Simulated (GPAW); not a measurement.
The Se K edge of atom 1 in Cu2Se (Berzelianite, F-43m), with 4 Cu at 2.53 Å and 6 Cu at 2.92 Å (10-fold, site symmetry -43m), was computed in 2 ways: excited-electron core hole (neutral cell) and no core hole. Program and functional: GPAW, PBE, Gaussian full width 2.33 eV up to 4 eV, rising linearly to 3.5 eV at 25 eV; cells of 3 and 12 atoms (the run without a hole in the smaller).

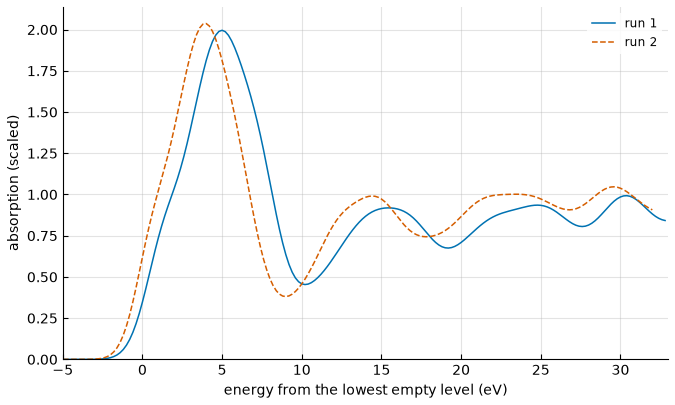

Each run is counted from its own lowest empty level or Fermi level and scaled to a mean of 1 over its first 20 eV.

The database entry behind the starting cell is an old determination (1945), so it need not match the best structure at ambient conditions.

Which run is which?

Run 1: no core hole (area from −2 to 6 eV 8.4, main maxima 5.0 eV (2.00), 15.4 eV (0.92) and 24.8 eV (0.94)). Run 2: excited-electron core hole (neutral cell) (area from −2 to 6 eV 9.7, main maxima 4.0 eV (2.04), 14.4 eV (0.99), 23.4 eV (1.00) and 29.6 eV (1.05)). With each curve scaled to its own mean, the area from −2 to 6 eV with the hole is 9.7 against 8.4, and the centre of weight from −1 to 20 eV moves by -0.2 eV: the hole pulls the absorber's empty states down.

What the underlying runs cost (GPAW, PBE, Cu2Se, cutoff 430 eV), all on 4 MPI ranks of AMD EPYC 7R43 (Zen 3), shared host:

| run | atoms | k-mesh | spectrum's k-mesh | empty bands | core hole | wall time |
| --- | --- | --- | --- | --- | --- | --- |
| SCF | 3 | 7×7×7 | – | – | – | 5.8 s |
| core-level spectrum | 3 | 10×10×10 | 8×8×8 | 33 | – | 16 s |
| core-level spectrum | 12 | 4×4×4 | 5×5×5 | 121 | XCH | 39 s |

[Hosts, paths, dates, database ids (printed as entryN), source tags and the programs' standing remarks are cut or masked in the printed files.]

[Lists of maxima count a maximum above −3 eV only where it reaches 4 % of the highest in the window and stands out from its surroundings by 2 % of it (1.5 % where it reaches 55 %); shoulders and weaker maxima are passed over, and of the rest the first, up to two pre-edge ones and the few strongest are named.]
